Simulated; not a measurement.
# C2H5BF2O: one molecule under many settings

Aim: run C2H5BF2O under a spread of inputs, and see what each costs and gives.

Program: an electronic-structure code, Gaussian basis. Level of theory: the settings change from run to run. These are calculated values, not measurements.

## 1. The geometry

The structure was relaxed beforehand with PBE0-D4 in a triple-zeta def2 set.

SMILES `BCOC(F)F`, 11 atoms, charge 0, spin multiplicity 1.

Atoms are counted from 1 here; the program's logs count them from 0.

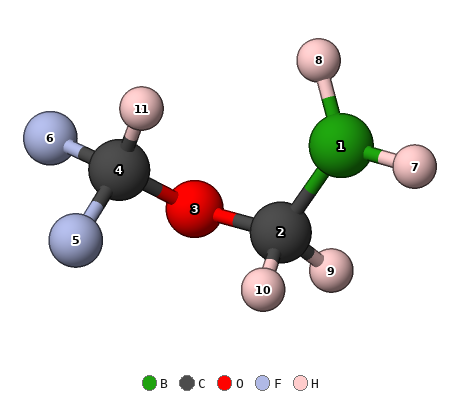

The geometry (boron green, carbon dark grey, oxygen red, fluorine light blue, hydrogen pink); atoms are numbered from 1 in the order of the file.

## 2. r2SCANh/def2-mTZVP

Set apart from the defaults: a point charge of -1.00 e beside it.

Input file in.yaml:

```yaml
crystal:
  periodic: [false, false, false]
  atoms:
    - {symbol: B, position_ang: [0.424847, -1.501749, 0.538420]}
    - {symbol: C, position_ang: [0.640068, 0.024256, 0.713326]}
    - {symbol: O, position_ang: [-0.461913, 0.896484, 0.455347]}
    - {symbol: C, position_ang: [-0.832766, 0.947601, -0.838895]}
    - {symbol: F, position_ang: [0.086803, 1.624565, -1.583858]}
    - {symbol: F, position_ang: [-1.979189, 1.631427, -0.905473]}
    - {symbol: H, position_ang: [1.346341, -2.217876, 0.796231]}
    - {symbol: H, position_ang: [-0.617618, -1.972952, 0.194536]}
    - {symbol: H, position_ang: [0.885158, 0.177841, 1.773990]}
    - {symbol: H, position_ang: [1.537572, 0.371562, 0.181065]}
    - {symbol: H, position_ang: [-0.963904, -0.038161, -1.303988]}
basis:
  gaussian: {orbitals: def2-mTZVP, point_charges: [{charge: -1.00, position_ang: [6.241, 0.548, -0.892]}]}
hamiltonian: {xc: {name: r2SCANh}}
output: {forces: true}
```

Command:

```console
$ dft run in.yaml --threads 4 --pin off --events-out ev --progress --plain --max-ram 10444MiB
```

Log, shortened:

```text
Functional definition: r2SCANh
  name "r2SCANh"
  cite "Bursch, Neugebauer, Ehlert & Grimme, J. Chem. Phys. 156, 134105 (2022) doi:10.1063/5.0086040"
  cite "Furness, Kaplan, Ning, Perdew & Sun, J. Phys. Chem. Lett. 11, 8208 (2020) doi:10.1021/acs.jpclett.0c02405"
  cite "Furness, Kaplan, Ning, Perdew & Sun, J. Phys. Chem. Lett. 11, 9248 (2020) doi:10.1021/acs.jpclett.0c03077"
  parent r2scan
[...]
1200 factors; their error is unknown
[...]
mean field -10310.08539235 eV, -378.8886497421 hartree, gradient 8.3e-6 eV, S^2 0.000000; 0 other end points of the search recorded, 0 dependent functions left out
[...]
reference -10310.08540258 eV, -378.8886501179 hartree; 24, 24 occupied and 110, 110 virtual orbitals, 1200 factors
Total energy: -10310.08540258 eV, -378.8886501179 hartree
Atom 0 at     0.424847    -1.501749     0.538420 Å, force     0.111807    -0.035764    -0.026545 eV/Å
Atom 1 at     0.640068     0.024256     0.713326 Å, force     0.436720    -0.362774     0.038012 eV/Å
Atom 2 at    -0.461913     0.896484     0.455347 Å, force    -0.456939     0.280292     0.077442 eV/Å
Atom 3 at    -0.832766     0.947601    -0.838895 Å, force     0.429063    -0.473021     0.040543 eV/Å
Atom 4 at     0.086803     1.624565    -1.583858 Å, force     0.072199     0.135809    -0.143066 eV/Å
Atom 5 at    -1.979189     1.631427    -0.905473 Å, force    -0.486426     0.292830    -0.034440 eV/Å
Atom 6 at     1.346341    -2.217876     0.796231 Å, force    -0.111604     0.069266     0.001531 eV/Å
Atom 7 at    -0.617618    -1.972952     0.194536 Å, force     0.011282     0.011040     0.013655 eV/Å
Atom 8 at     0.885158     0.177841     1.773990 Å, force     0.035948     0.048464    -0.059486 eV/Å
Atom 9 at     1.537572     0.371562     0.181065 Å, force     0.007831    -0.003305     0.051899 eV/Å
Atom 10 at    -0.963904    -0.038161    -1.303988 Å, force     0.000290     0.060381     0.016628 eV/Å
Dipole moment:     0.450260    -0.452101     0.159663 e Å
```

It took 2.6 s on 4 threads of Arm Neoverse V2, shared host.

Largest force 0.640 eV/Å, dipole 3.16 D.

## 3. r2SCANh/6-31++G**

Options: charge +1, multiplicity 2, atoms shaken by 0.08 Å, D4 dispersion, high accuracy.

Input file in.yaml:

```yaml
crystal:
  periodic: [false, false, false]
  atoms:
    - {symbol: B, position_ang: [0.262803, -1.581414, 0.594537]}
    - {symbol: C, position_ang: [0.646928, -0.001698, 0.585340]}
    - {symbol: O, position_ang: [-0.530419, 1.013262, 0.360946]}
    - {symbol: C, position_ang: [-0.894055, 0.926936, -0.731143]}
    - {symbol: F, position_ang: [0.163206, 1.537295, -1.632361]}
    - {symbol: F, position_ang: [-2.003060, 1.723404, -1.072715]}
    - {symbol: H, position_ang: [1.311599, -2.104149, 0.996339]}
    - {symbol: H, position_ang: [-0.698628, -1.887688, 0.110388]}
    - {symbol: H, position_ang: [0.982367, 0.308462, 1.831767]}
    - {symbol: H, position_ang: [1.611475, 0.424918, 0.257022]}
    - {symbol: H, position_ang: [-0.979065, -0.087060, -1.339131]}
basis:
  gaussian: {orbitals: "6-31++G**"}
total_charge: 1
magnetization: {spin_polarized: true, initial_magnetization: 1}
hamiltonian: {xc: {name: r2SCANh}, dispersion: d4}
accuracy: high
output: {forces: true}
```

Launched as before.

Log, shortened:

```text
Functional definition: r2SCANh
  name "r2SCANh"
  cite "Bursch, Neugebauer, Ehlert & Grimme, J. Chem. Phys. 156, 134105 (2022) doi:10.1063/5.0086040"
  cite "Furness, Kaplan, Ning, Perdew & Sun, J. Phys. Chem. Lett. 11, 8208 (2020) doi:10.1021/acs.jpclett.0c02405"
  cite "Furness, Kaplan, Ning, Perdew & Sun, J. Phys. Chem. Lett. 11, 9248 (2020) doi:10.1021/acs.jpclett.0c03077"
  parent r2scan
[...]
3131 factors; integrals over basis functions are off by at most 3.6e-9 eV
[...]
mean field -10292.46245469 eV, -378.2410187283 hartree, gradient 9.1e-8 eV, S^2 0.759896; 5 other end points of the search recorded, 0 dependent functions left out
[...]
reference -10292.46246315 eV, -378.2410190390 hartree; 24, 23 occupied and 120, 121 virtual orbitals, 3131 factors
Total energy: -10292.50450824 eV, -378.2425641676 hartree
[...]
Atom 1 at     0.646928    -0.001698     0.585340 Å, force     0.994012     1.536324     5.903406 eV/Å
Atom 2 at    -0.530419     1.013262     0.360946 Å, force     4.824843    -2.134434    10.884429 eV/Å
Atom 3 at    -0.894055     0.926936    -0.731143 Å, force    -4.964668     2.833484   -14.428988 eV/Å
Atom 4 at     0.163206     1.537295    -1.632361 Å, force    -0.578271    -1.053319     0.394861 eV/Å
Atom 5 at    -2.003060     1.723404    -1.072715 Å, force     1.608914    -1.999327     1.054825 eV/Å
Atom 6 at     1.311599    -2.104149     0.996339 Å, force    -1.057145     0.080035    -0.237237 eV/Å
Atom 7 at    -0.698628    -1.887688     0.110388 Å, force    -1.858519    -0.868733    -0.482184 eV/Å
Atom 8 at     0.982367     0.308462     1.831767 Å, force    -1.579704    -1.151246    -3.226802 eV/Å
Atom 9 at     1.611475     0.424918     0.257022 Å, force    -0.541247    -0.238982    -1.180379 eV/Å
Atom 10 at    -0.979065    -0.087060    -1.339131 Å, force    -0.142885     1.145190     0.940095 eV/Å
Dipole moment:     0.597975    -1.095736     0.718280 e Å
```

Wall time 22 s (4 threads of Arm Neoverse V2, shared host); peak memory 1.1 GiB.

Largest force 15.520 eV/Å, ⟨S²⟩ 0.760.

## 4. wB97/6-31++G**

Options: atoms shaken by 0.03 Å, high accuracy, the search for lower states set to off.

Input file in.yaml:

```yaml
crystal:
  periodic: [false, false, false]
  atoms:
    - {symbol: B, position_ang: [0.472581, -1.499872, 0.565467]}
    - {symbol: C, position_ang: [0.601984, 0.040353, 0.697672]}
    - {symbol: O, position_ang: [-0.465919, 0.879633, 0.381730]}
    - {symbol: C, position_ang: [-0.861157, 0.939174, -0.894781]}
    - {symbol: F, position_ang: [0.109194, 1.575469, -1.585936]}
    - {symbol: F, position_ang: [-1.954215, 1.650750, -0.937108]}
    - {symbol: H, position_ang: [1.357530, -2.279428, 0.817244]}
    - {symbol: H, position_ang: [-0.508954, -1.969994, 0.161671]}
    - {symbol: H, position_ang: [0.868134, 0.210617, 1.750626]}
    - {symbol: H, position_ang: [1.548829, 0.339423, 0.186885]}
    - {symbol: H, position_ang: [-0.924268, -0.035982, -1.294976]}
basis:
  gaussian: {orbitals: "6-31++G**"}
hamiltonian: {xc: {name: wB97}}
accuracy: high
scf: {lower_state_search: off}
output: {forces: true}
```

Launched as before.

Log, shortened:

```text
Functional definition: wB97
  name "wB97"
  cite "Chai & Head-Gordon, J. Chem. Phys. 128, 084106 (2008) doi:10.1063/1.2834918"
  cite "Becke, J. Chem. Phys. 107, 8554 (1997) doi:10.1063/1.475007"
[...]
  # The coefficients of nought are those of the uniform gas.
[...]
      + integral(e_c_pw_opposite_spin*poly(b97_u_opposite, 1, cos1, cos2, cos3, cos4))
[...]
3115 factors; integrals over basis functions are off by at most 3.4e-9 eV
776 factors; integrals over basis functions are off by at most 2.5e-9 eV
[...]
mean field -10310.37617904 eV, -378.8993359559 hartree, gradient 3.6e-8 eV, S^2 0.000000; 0 other end points of the search recorded, 0 dependent functions left out
[...]
reference -10310.37617702 eV, -378.8993358814 hartree; 24, 24 occupied and 120, 120 virtual orbitals, 3115 factors
Total energy: -10310.37617702 eV, -378.8993358814 hartree
[...]
Atom 2 at    -0.465919     0.879633     0.381730 Å, force    -0.829304     0.621374     1.774596 eV/Å
Atom 3 at    -0.861157     0.939174    -0.894781 Å, force     1.804855    -0.412554     1.075108 eV/Å
Atom 4 at     0.109194     1.575469    -1.585936 Å, force     0.783439     0.903543    -1.321582 eV/Å
Atom 5 at    -1.954215     1.650750    -0.937108 Å, force    -1.727471     0.827859    -0.416217 eV/Å
Atom 6 at     1.357530    -2.279428     0.817244 Å, force     0.090461     0.441685     0.167588 eV/Å
Atom 7 at    -0.508954    -1.969994     0.161671 Å, force    -1.005420    -0.461897    -0.342802 eV/Å
Atom 8 at     0.868134     0.210617     1.750626 Å, force    -0.213698     0.220125     0.122487 eV/Å
Atom 9 at     1.548829     0.339423     0.186885 Å, force    -0.393847     0.137208    -0.007802 eV/Å
Atom 10 at    -0.924268    -0.035982    -1.294976 Å, force    -0.788037    -1.426049    -1.102571 eV/Å
Dipole moment:     0.252565    -0.476827     0.140477 e Å
Checks for a lower state left out: stability, starts, cluster_reference, orbital_swaps, neighbouring_geometries, increment
```

Wall time 11 s (4 threads of Arm Neoverse V2, shared host); peak memory 0.62 GiB.

Largest force 2.141 eV/Å, dipole 2.68 D.

## 5. r2SCAN50/cc-pVTZ

Options: high accuracy, the search for lower states set to light.

Input file in.yaml:

```yaml
crystal:
  periodic: [false, false, false]
  atoms:
    - {symbol: B, position_ang: [0.424847, -1.501749, 0.538420]}
    - {symbol: C, position_ang: [0.640068, 0.024256, 0.713326]}
    - {symbol: O, position_ang: [-0.461913, 0.896484, 0.455347]}
    - {symbol: C, position_ang: [-0.832766, 0.947601, -0.838895]}
    - {symbol: F, position_ang: [0.086803, 1.624565, -1.583858]}
    - {symbol: F, position_ang: [-1.979189, 1.631427, -0.905473]}
    - {symbol: H, position_ang: [1.346341, -2.217876, 0.796231]}
    - {symbol: H, position_ang: [-0.617618, -1.972952, 0.194536]}
    - {symbol: H, position_ang: [0.885158, 0.177841, 1.773990]}
    - {symbol: H, position_ang: [1.537572, 0.371562, 0.181065]}
    - {symbol: H, position_ang: [-0.963904, -0.038161, -1.303988]}
basis:
  gaussian: {orbitals: cc-pVTZ}
hamiltonian: {xc: {name: r2SCAN50}}
accuracy: high
scf: {lower_state_search: light}
output: {forces: true}
```

Launched as before.

Log, shortened:

```text
Functional definition: r2SCAN50
  name "r2SCAN50"
  cite "Bursch, Neugebauer, Ehlert & Grimme, J. Chem. Phys. 156, 134105 (2022) doi:10.1063/5.0086040"
  cite "Furness, Kaplan, Ning, Perdew & Sun, J. Phys. Chem. Lett. 11, 8208 (2020) doi:10.1021/acs.jpclett.0c02405"
  cite "Furness, Kaplan, Ning, Perdew & Sun, J. Phys. Chem. Lett. 11, 9248 (2020) doi:10.1021/acs.jpclett.0c03077"
  parent r2scan
[...]
4549 factors; integrals over basis functions are off by at most 1.6e-8 eV
[...]
mean field -10308.19338300 eV, -378.8191196808 hartree, gradient 3.9e-8 eV, S^2 0.000000; 0 other end points of the search recorded, 0 dependent functions left out
[...]
reference -10308.19338348 eV, -378.8191196985 hartree; 24, 24 occupied and 226, 226 virtual orbitals, 4549 factors
Total energy: -10308.19338348 eV, -378.8191196985 hartree
[...]
Atom 1 at     0.640068     0.024256     0.713326 Å, force     0.040734     0.357296     0.065668 eV/Å
Atom 2 at    -0.461913     0.896484     0.455347 Å, force     0.171100    -0.259542    -0.634383 eV/Å
Atom 3 at    -0.832766     0.947601    -0.838895 Å, force     0.020600     0.352025    -0.020806 eV/Å
Atom 4 at     0.086803     1.624565    -1.583858 Å, force    -0.656224    -0.440926     0.572131 eV/Å
Atom 5 at    -1.979189     1.631427    -0.905473 Å, force     0.816158    -0.420790     0.027803 eV/Å
Atom 6 at     1.346341    -2.217876     0.796231 Å, force    -0.181868     0.151371    -0.052245 eV/Å
Atom 7 at    -0.617618    -1.972952     0.194536 Å, force     0.204896     0.101103     0.061464 eV/Å
Atom 8 at     0.885158     0.177841     1.773990 Å, force    -0.099261    -0.046256    -0.336345 eV/Å
Atom 9 at     1.537572     0.371562     0.181065 Å, force    -0.319132    -0.100070     0.137948 eV/Å
Atom 10 at    -0.963904    -0.038161    -1.303988 Å, force     0.044296     0.406052     0.185658 eV/Å
Dipole moment:     0.304213    -0.487902     0.160384 e Å
```

Run time: 21 s. Hardware: 4 threads of Arm Neoverse V2, shared host; peak memory 1.9 GiB.

Largest force 0.976 eV/Å, dipole 2.87 D.

(Part 1 of 2 ends here.)
